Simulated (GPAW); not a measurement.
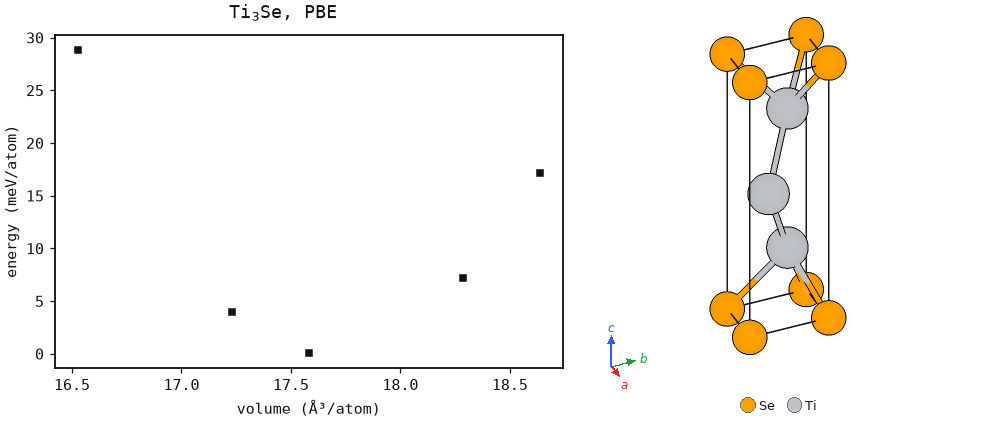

The figure shows the energy against volume for Ti₃Se, space group P-6m2 (No. 187). The conventional cell is drawn beside the plot.

Starting cell:
```cif
data_structure
_symmetry_space_group_name_H-M 'P 1'
_symmetry_Int_Tables_number 1
_cell_length_a 3.1974
_cell_length_b 3.1974
_cell_length_c 7.9427
_cell_angle_alpha 90.000
_cell_angle_beta 90.000
_cell_angle_gamma 120.000
_cell_volume 70.32
loop_
_atom_site_label
_atom_site_type_symbol
_atom_site_fract_x
_atom_site_fract_y
_atom_site_fract_z
_atom_site_occupancy
Se1 Se 0.00000 0.00000 0.00000 1
Ti1 Ti 0.66667 0.33333 0.50000 1
Ti2 Ti 0.33333 0.66667 0.77290 1
Ti3 Ti 0.33333 0.66667 0.22710 1
```

Method: PAW DFT in plane waves, on a grid or in atomic orbitals, no spin polarisation; energies at scaled volumes of the given cell, shape and fractions fixed, counted from the fit's minimum, third-order Birch-Murnaghan fit (GPAW 26.7.0). Level: PBE.

- k mesh: 6×6×3
- occupations: Fermi–Dirac
- smearing width: 0.05 eV
- potentials: GPAW PAW data sets (gpaw data 1.2.1)
- wave cutoff: 600 eV
- program settings: basis pw

The points at volume 16.88 Å³/atom and 17.93 Å³/atom are left out of the plot. What values does the calculation give there?

| volume (Å³/atom) | energy (meV/atom) |
| --- | --- |
| 16.88 | 13.22 |
| 17.93 | 1.41 |

Note: shape and atomic fractions are frozen while scaling, which makes layered, chain and framework solids too stiff.

Time and hardware: the PBE equation of state behind this (4 atoms in its input) took 4 min of wall time on one thread of Intel Xeon Platinum 8375C (Ice Lake). The host was shared with other jobs, which can slow a run.
